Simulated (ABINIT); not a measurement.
Run report: LuC₂, positron calculation (part 1 of 2)

System: LuC₂ (I4/mmm, 3 atoms in the cell).
Method: Kohn-Sham DFT of a periodic cell, PBEsol, JTH PAW PBE v2.0, no spin polarisation (ABINIT 10.8.3).

The structure derives from a Materials Project entry.

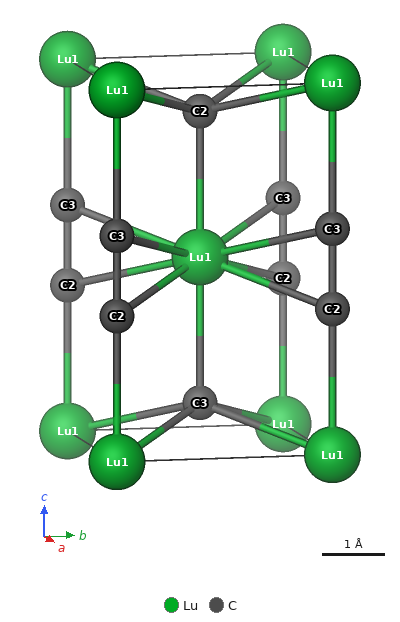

*The structure as given in the input (ball-and-stick view of the cell 2 times as large as that of the calculation, set on its symmetry axes, seen slightly off an axis; atoms are numbered from 1 in the order of the input). An atom can appear more than once, as a periodic image.*

Near neighbours in the periodic cell (some may lie outside the picture): Lu has 10 C at 2.38 to 2.60 Å; C has 1 C at 1.31 Å and 5 Lu at 2.38 to 2.60 Å.

### Input file
```
# Datasets
ndtset 2

# Pseudopotentials
pp_dirpath "./"
pseudos "Lu.GGA_PBE-JTH.xml, C.GGA_PBE-JTH.xml"

# Structure
acell 3.9411168846 3.9411168846 3.9411168846 Angstrom
rprim
    -0.4523986606     0.4523986606     0.7685511718
     0.4523986606    -0.4523986606     0.7685511718
     0.4523986606     0.4523986606    -0.7685511718
ntypat 2
znucl 71 6
natom 3
typat 1 2 2
xred
            0.0            0.0            0.0
   0.3920630000   0.3920630000            0.0
   0.6079370000   0.6079370000            0.0

# Plane-wave basis
ecut 17.0
pawecutdg 34.0
pawovlp 30

# Exchange and correlation
ixc -116133

# SCF cycle
nstep 80

# Output
iomode 3
prteig 0
prtebands 0
prtwf 0

# Dataset 1: electrons
kptopt1 1
ngkpt1 7 7 7
nshiftk1 1
shiftk1 0.0 0.0 0.0
nband1 21
occopt1 3
tsmear1 0.05 eV
tolvrs1 1.0e-10
prtden1 1

# Dataset 2: positron in the electrons' density
positron2 1
ixcpositron2 1
getden2 1
kptopt2 0
nkpt2 1
kpt2 0.0 0.0 0.0
nband2 1
occopt2 2
occ2 1.0
posocc2 1.0
toldfe2 1.0e-7
nline2 10
nnsclo2 2
optforces2 0
optstress2 0
prtden2 0
```

Machine: 1 thread of AMD EPYC (Zen 5), 32 GiB of memory available, shared host.

Run as:
```bash
abinit run.abi > log 2>&1
```

### The program's output
```
.Version 10.8.3 of ABINIT
 DATASET    1 : space group I4/m m m (#139); Bravais tI (body-center tetrag.)
================================================================================
 Values of the parameters that define the memory need for DATASET  1.
     intxc =       0    ionmov =       0      iscf =      17    lmnmax =      32
     lnmax =       8     mgfft =      30  mpssoang =       4    mqgrid =    3001
     natom =       3  nloc_mem =       2    nspden =       1   nspinor =       1
    nsppol =       1      nsym =      16    n1xccc =       1    ntypat =       2
    occopt =       3   xclevel =       2
       mpw =         890          nfft =       27000          nkpt =          40
 PAW method is used; the additional fine FFT grid is defined by:
   mgfftf=        40    nfftf =     64000
================================================================================
================================================================================

 DATASET    2 : space group I4/m m m (#139); Bravais tI (body-center tetrag.)
================================================================================
 Values of the parameters that define the memory need for DATASET  2.
     intxc =       0    ionmov =       0      iscf =      17    lmnmax =      32
     lnmax =       8     mgfft =      30  mpssoang =       4    mqgrid =    3001
     natom =       3  nloc_mem =       2    nspden =       1   nspinor =       1
    nsppol =       1      nsym =      16    n1xccc =       1    ntypat =       2
    occopt =       2   xclevel =       2
       mpw =         432          nfft =       27000          nkpt =           1
 PAW method is used; the additional fine FFT grid is defined by:
   mgfftf=        40    nfftf =     64000
================================================================================
================================================================================

--------------------------------------------------------------------------------
------------- Echo of variables that govern the present computation ------------
--------------------------------------------------------------------------------
 -outvars: echo values of preprocessed input variables --------
            acell      7.4476315421E+00  7.4476315421E+00  7.4476315421E+00 Bohr
              amu      1.74967000E+02  1.20110000E+01
             ecut      1.70000000E+01 Hartree
           getden1          0
           getden2          1
              ixc     -116133
           jdtset        1    2
           kptopt1          1
           kptopt2          0
         kptrlatt        7    0    0      0    7    0      0    0    7
          kptrlen1     4.71701795E+01
          kptrlen2     3.00000000E+01
            natom           3
            nband1         21
            nband2          1
           ndtset           2
            ngfft          30      30      30
          ngfftdg          40      40      40
             nkpt1         40
             nkpt2          1
            nline1          4
            nline2         10
           nnsclo1          0
           nnsclo2          2
            nstep          80
             nsym          16
           ntypat           2
           occopt1          3
           occopt2          2
        optforces1          2
        optforces2          0
        optstress1          1
        optstress2          0
        pawecutdg      3.40000000E+01 Hartree
          pawovlp      3.0000000000E+01
         positron1          0
         positron2          1
           prtden1          1
           prtden2          0
        prtebands           0
           prteig           0
            prtwf           0
            rprim     -4.5239866060E-01  4.5239866060E-01  7.6855117180E-01
                       4.5239866060E-01 -4.5239866060E-01  7.6855117180E-01
                       4.5239866060E-01  4.5239866060E-01 -7.6855117180E-01
           shiftk1     0.00000000E+00  0.00000000E+00  0.00000000E+00
           shiftk2     5.00000000E-01  5.00000000E-01  5.00000000E-01
          spgroup         139
           toldfe1     0.00000000E+00 Hartree
           toldfe2     1.00000000E-07 Hartree
           tolvrs1     1.00000000E-10
           tolvrs2     0.00000000E+00
           tsmear1     1.83746611E-03 Hartree
           tsmear2     1.00000000E-02 Hartree
            typat      1  2  2
           useylm           1
           xangst      0.0000000000E+00  0.0000000000E+00  0.0000000000E+00
                      -1.1984762792E-17 -1.9937098021E-17  2.3750784476E+00
                      -1.2769929386E-16  7.8200921665E-17  3.6828215521E+00
            xcart      0.0000000000E+00  0.0000000000E+00  0.0000000000E+00
                      -2.2647919361E-17 -3.7675655005E-17  4.4882477935E+00
                      -2.4131669186E-16  1.4777832474E-16  6.9595241041E+00
             xred      0.0000000000E+00  0.0000000000E+00  0.0000000000E+00
                       3.9206300000E-01  3.9206300000E-01 -8.9519485662E-18
                       6.0793700000E-01  6.0793700000E-01 -1.3880985340E-17
            znucl       71.00000    6.00000

================================================================================

 chkinp: Checking input parameters for consistency, jdtset=   1.

 chkinp: Checking input parameters for consistency, jdtset=   2.

================================================================================
== DATASET  1 ==================================================================

--- !DatasetInfo
iteration_state: {dtset: 1, }
dimensions: {natom: 3, nkpt: 40, mband: 21, nsppol: 1, nspinor: 1, nspden: 1, mpw: 890, }
cutoff_energies: {ecut:  17.0, pawecutdg:  34.0, }
electrons: {nelect:   3.30000000E+01, charge:   0.00000000E+00, occopt:   3.00000000E+00, tsmear:   1.83746611E-03, }
meta: {optdriver: 0, ionmov: 0, optcell: 0, iscf: 17, paral_kgb: 0, }
...

 Real(R)+Recip(G) space primitive vectors, cartesian coordinates (Bohr,Bohr^-1):
 R(1)= -3.3692985  3.3692985  5.7238859  G(1)=  0.0000000  0.1483988  0.0873532
 R(2)=  3.3692985 -3.3692985  5.7238859  G(2)=  0.1483988  0.0000000  0.0873532
 R(3)=  3.3692985  3.3692985 -5.7238859  G(3)=  0.1483988  0.1483988  0.0000000
 Unit cell volume ucvol=  2.5991417E+02 bohr^3
 Angles (23,13,12)=  1.26204632E+02  1.26204632E+02  7.95520739E+01 degrees

 Coarse grid specifications (used for wave-functions):

 getcut: wavevector=  0.0000  0.0000  0.0000  ngfft=  30  30  30
         ecut(hartree)=     17.000   => boxcut(ratio)=   2.17066

 Fine grid specifications (used for densities):

 getcut: wavevector=  0.0000  0.0000  0.0000  ngfft=  40  40  40
         ecut(hartree)=     34.000   => boxcut(ratio)=   2.04652

--- Pseudopotential description ------------------------------------------------
- pspini: atom type   1  psp file is ./Lu.GGA_PBE-JTH.xml
 Pseudopotential format is: paw10
 basis_size (lnmax)=  8 (lmn_size= 32), orbitals=   0   0   1   1   2   2   3   3
 Spheres core radius: rc_sph= 2.50723334
 Shapefunction is SIN type: shapef(r)=[sin(pi*r/rshp)/(pi*r/rshp)]**2
 Radius for shape functions =  2.31030136
 Compensation charge density is not taken into account in XC energy/potential

- pspini: atom type   2  psp file is ./C.GGA_PBE-JTH.xml
 Pseudopotential format is: paw10
 basis_size (lnmax)=  4 (lmn_size=  8), orbitals=   0   0   1   1
 Spheres core radius: rc_sph= 1.50736703
 Shapefunction is SIN type: shapef(r)=[sin(pi*r/rshp)/(pi*r/rshp)]**2
 Radius for shape functions =  1.30052589
 Compensation charge density is not taken into account in XC energy/potential

   2.75140959E+03                                ecore*ucvol(ha*bohr**3)
--------------------------------------------------------------------------------

================================================================================

--- !BeginCycle
iteration_state: {dtset: 1, }
solver: {iscf: 17, nstep: 80, nline: 4, wfoptalg: 10, }
tolerances: {tolvrs: 1.00E-10, }
...

     iter   Etot(hartree)      deltaE(h)  residm     nres2
 ETOT  1  -286.12942321014    -2.861E+02 1.074E+01 1.978E+01
 ETOT  2  -289.15790335784    -3.028E+00 6.213E-01 2.414E+01
 ETOT  3  -289.12031855701     3.758E-02 3.519E-01 6.564E+00
 ETOT  4  -289.14104051082    -2.072E-02 1.172E+00 6.009E+00
 ETOT  5  -289.11942610342     2.161E-02 6.839E-02 1.630E+00
 ETOT  6  -289.13697748880    -1.755E-02 3.166E-02 3.723E+00
 ETOT  7  -289.12270639353     1.427E-02 2.845E-02 9.695E-01
 ETOT  8  -289.11450135799     8.205E-03 6.194E-02 8.988E-02
 ETOT  9  -289.11741850132    -2.917E-03 4.371E-03 6.055E-02
 ETOT 10  -289.11790083283    -4.823E-04 3.856E-03 9.887E-02
 ETOT 11  -289.11731645980     5.844E-04 1.952E-03 4.003E-02
 ETOT 12  -289.11678545460     5.310E-04 1.961E-03 4.330E-03
 ETOT 13  -289.11690324761    -1.178E-04 6.379E-04 1.612E-02
 ETOT 14  -289.11691033182    -7.084E-06 1.331E-03 5.735E-03
 ETOT 15  -289.11690445251     5.879E-06 6.921E-04 2.577E-03
 ETOT 16  -289.11690672079    -2.268E-06 2.982E-04 1.047E-03
 ETOT 17  -289.11688499991     2.172E-05 5.634E-04 3.602E-04
 ETOT 18  -289.11688295486     2.045E-06 2.895E-04 3.300E-04
 ETOT 19  -289.11688071353     2.241E-06 2.534E-04 1.024E-05
 ETOT 20  -289.11688120184    -4.883E-07 3.377E-04 1.760E-05
 ETOT 21  -289.11688124462    -4.278E-08 1.730E-04 7.533E-06
 ETOT 22  -289.11688131086    -6.624E-08 2.392E-04 1.053E-05
 ETOT 23  -289.11688130696     3.899E-09 1.084E-04 8.293E-06
 ETOT 24  -289.11688137163    -6.467E-08 1.598E-04 1.203E-05
 ETOT 25  -289.11688126609     1.055E-07 6.826E-05 6.141E-06
 ETOT 26  -289.11688129152    -2.543E-08 1.431E-04 1.310E-05
 ETOT 27  -289.11688125480     3.672E-08 4.168E-05 4.473E-06
 ETOT 28  -289.11688125561    -8.084E-10 1.066E-04 1.649E-06
 ETOT 29  -289.11688124649     9.120E-09 2.055E-05 2.101E-07
 ETOT 30  -289.11688124899    -2.499E-09 3.610E-05 6.055E-08
 ETOT 31  -289.11688125118    -2.189E-09 1.706E-05 1.841E-08
 ETOT 32  -289.11688125141    -2.312E-10 3.433E-05 6.060E-09
 ETOT 33  -289.11688125155    -1.353E-10 1.677E-05 7.141E-09
 ETOT 34  -289.11688125160    -5.497E-11 3.612E-05 2.904E-09
 ETOT 35  -289.11688125157     3.547E-11 1.722E-05 1.636E-09
 ETOT 36  -289.11688125154     2.814E-11 5.805E-05 4.242E-09
 ETOT 37  -289.11688125152     1.910E-11 1.652E-05 1.207E-08
 ETOT 38  -289.11688125154    -2.063E-11 5.351E-05 1.439E-08
 ETOT 39  -289.11688125153     1.074E-11 1.564E-05 1.121E-08
 ETOT 40  -289.11688125151     1.376E-11 4.817E-05 1.003E-09
 ETOT 41  -289.11688125151     5.457E-12 1.463E-05 2.132E-10
 ETOT 42  -289.11688125151    -1.137E-13 4.270E-05 7.697E-12

 At SCF step   42       nres2   =  7.70E-12 < tolvrs=  1.00E-10 =>converged.

 Cartesian components of stress tensor (hartree/bohr^3)
  sigma(1 1)=  1.12594359E-04  sigma(3 2)=  0.00000000E+00
  sigma(2 2)=  1.12594359E-04  sigma(3 1)=  0.00000000E+00
  sigma(3 3)=  1.23843237E-04  sigma(2 1)=  0.00000000E+00

--- !ResultsGS
iteration_state: {dtset: 1, }
comment   : Summary of ground state results
lattice_vectors:
- [ -3.3692985,   3.3692985,   5.7238859, ]
- [  3.3692985,  -3.3692985,   5.7238859, ]
- [  3.3692985,   3.3692985,  -5.7238859, ]
lattice_lengths: [   7.44763,    7.44763,    7.44763, ]
lattice_angles: [126.205, 126.205,  79.552, ] # degrees, (23, 13, 12)
lattice_volume:   2.5991417E+02
convergence: {deltae: -1.137E-13, res2:  7.697E-12, residm:  4.270E-05, diffor: null, }
etotal    :  -2.89116881E+02
entropy   :   0.00000000E+00
fermie    :   2.77959808E-01
cartesian_stress_tensor: # hartree/bohr^3
- [  1.12594359E-04,   0.00000000E+00,   0.00000000E+00, ]
- [  0.00000000E+00,   1.12594359E-04,   0.00000000E+00, ]
- [  0.00000000E+00,   0.00000000E+00,   1.23843237E-04, ]
pressure_GPa:  -3.4230E+00
xred      :
- [  0.0000E+00,   0.0000E+00,   0.0000E+00, Lu]
- [  3.9206E-01,   3.9206E-01,  -8.9519E-18,  C]
- [  6.0794E-01,   6.0794E-01,  -1.3881E-17,  C]
cartesian_forces: # hartree/bohr
- [  5.87499715E-20,  -8.58103182E-20,   7.22801448E-20, ]
- [ -5.25780273E-19,  -2.36659694E-19,  -1.48706463E-03, ]
- [  4.67030302E-19,   3.22470012E-19,   1.48706463E-03, ]
force_length_stats: {min:   1.26646710E-19, max:   1.48706463E-03, mean:   9.91376422E-04, }
...

 Integrated electronic density in atomic spheres:
 ------------------------------------------------
 Atom  Sphere_radius  Integrated_density
    1        2.50723         22.77003531
    2        1.50737          2.54263236
    3        1.50737          2.54263236

================================================================================

 ----iterations are completed or convergence reached----
```

Run time: the ABINIT run behind this (3 atoms in its input) took 49 s (wall time) on one thread of AMD EPYC 9R45 (Zen 5). The machine was shared, so the time is rough.
